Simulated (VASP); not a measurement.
# Magnetic order in a calculation of KCeS₂

KCeS₂, trigonal, space group R3̄m (No. 166). Collinear spins, PBE+U in VASP. Arrows show the moments; their direction in space is only a way to draw them. Other atoms are drawn small. Thin lines mark a cell that repeats in the calculation.

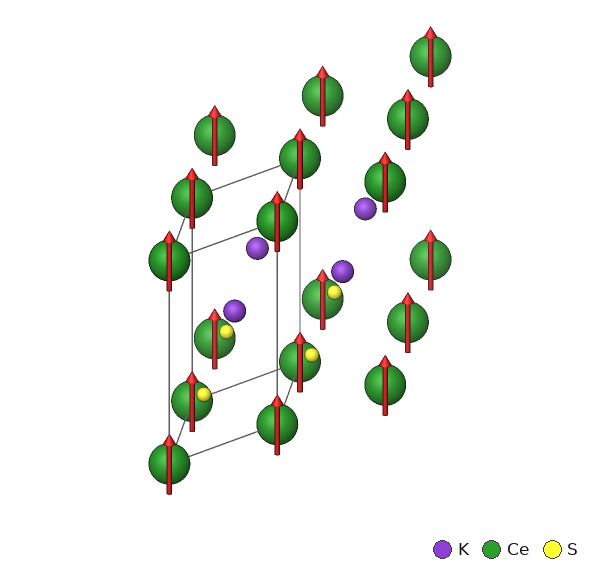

The Ce atoms carry 0.99 μB each, as VASP attributes them to the atoms. The cell that ran holds one such atom, so the moments of all Ce atoms are parallel by construction. One run doesn't tell whether another order has a lower energy.

Cost of the run (VASP, SCF, PBE+U, spin-polarised, KCeS2, 4 atoms, k-mesh 6×6×6, cutoff 350 eV): 2.1 min of wall time on 4 MPI ranks of Intel Xeon Platinum 8488C (Sapphire Rapids), shared host.
